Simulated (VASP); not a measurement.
# Where the states of MoSi₂ lie

MoSi₂ (space group I4/mmm, No. 139); a = 3.178 Å and c = 7.790 Å. Calculated in VASP with the PBE-D3(BJ) functional (14 × 14 × 14 k-points). The cell was relaxed with PBE-D3(BJ). Zero is the Fermi level.

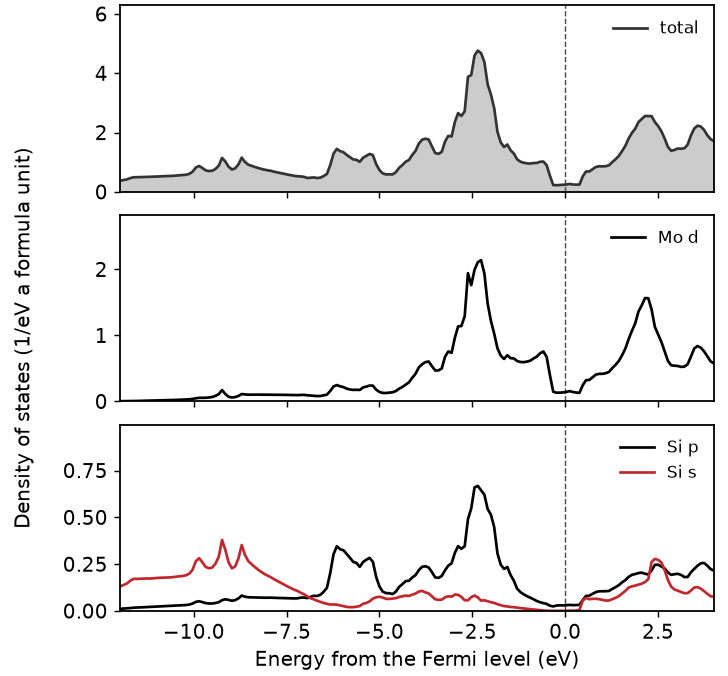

At the Fermi level there are 0.24 states per eV and formula unit; within 0.3 eV of it the states are mostly Mo d (about 60 %), then Si p (15 %). That is little: over the 2 eV below, the mean is 1.1, so the Fermi level sits in a dip. Shares are parts of the total, and like the curves by orbital they count only what lies inside spheres round the atoms. The run leaves out spin–orbit coupling, which splits some of these states by up to a few tenths of an eV. MoSi₂ is reported in other crystal structures too.

Run time: 93 s on 2 MPI ranks of AMD EPYC 7R43 (Zen 3), shared host (VASP, SCF and DOS, PBE+D3(BJ), Si2Mo, 3 atoms, k-mesh 14×14×14, cutoff 400 eV).
